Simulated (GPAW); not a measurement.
# How much light Si reflects

Si in the cubic space group Fd3̄m, a = 5.427 Å. GPAW computed the response with PBE, in the random-phase approximation with local fields, on a mesh of 13 × 13 × 13 k-points, with Lorentzian lines of 0.24 eV full width, widened afterwards by a Gaussian of 0.46 eV to dampen the ripples of the k-mesh. The curve follows from the dielectric function.

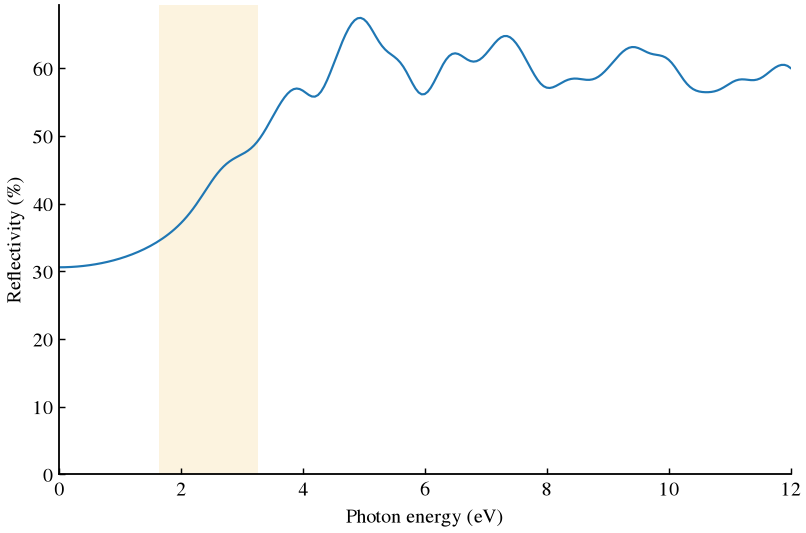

At normal incidence a surface in air reflects 37.1 % of light of 2.0 eV. Visible light is shaded.

Small bumps, above all near the onset, can be left over from the k-mesh. The attraction between electron and hole is left out; it would move strength to lower energies. The smallest gap of all, 0.59 eV on the mesh, is indirect; the weak absorption that sets in there needs phonons and is missing here. PBE as a rule gives too small gaps, so direct absorption probably starts at a higher energy in the real crystal.

The crystal structure behind this run, an ordinary form of Si, was measured under non-ambient conditions.

Wall times in the study that this comes from, which may hold more runs than are used here (GPAW, PBE, Si, 2 atoms, cutoff 550 eV), all on 1 thread of Arm Neoverse V1, shared host:

| run | k-mesh | local-field cutoff | wall time |
| --- | --- | --- | --- |
| SCF | 8×8×8 | – | 6.2 s |
| states at fixed density | 13×13×13 | – | 67 s |
| dielectric function | 13×13×13 | 70 eV | 7.6 s |

Each time is that of one step. Some steps read the files of earlier runs, which need not all be listed here.
